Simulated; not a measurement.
# Magnetic order in a calculation of GdOs₂Si₂

GdOs₂Si₂, tetragonal, space group I4/mmm (No. 139). Collinear spins, PBEsol+U. Red arrows stand for moments up, blue ones for moments down; the arrows' direction in space is only a way to draw them. Other atoms are drawn small. Thin lines mark a cell that repeats in the calculation.

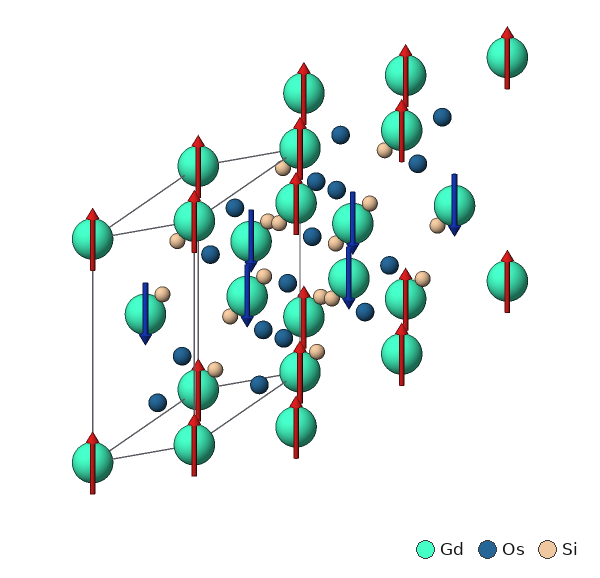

The Gd atoms carry 7.08 μB each, as the program attributes them to the atoms. Counted once each, as many moments point up as down, so the order is antiferromagnetic; the picture shows some atoms more than once. Seen from any one Gd atom, of the 4 Gd at 4.18 Å, 2 are parallel and 2 antiparallel; of the 8 Gd at 5.66 Å, 4 are parallel and 4 antiparallel; all four Gd at 5.91 Å are antiparallel. Whether this order is the lowest in energy takes runs of other orders to tell.

Measured cost: 2.3 min on 4 threads of Arm Neoverse V1, shared host (SCF, PBEsol+U, spin-polarised, GdSi2Os2, 10 atoms, k-mesh 14×7×14, cutoff 420 eV).
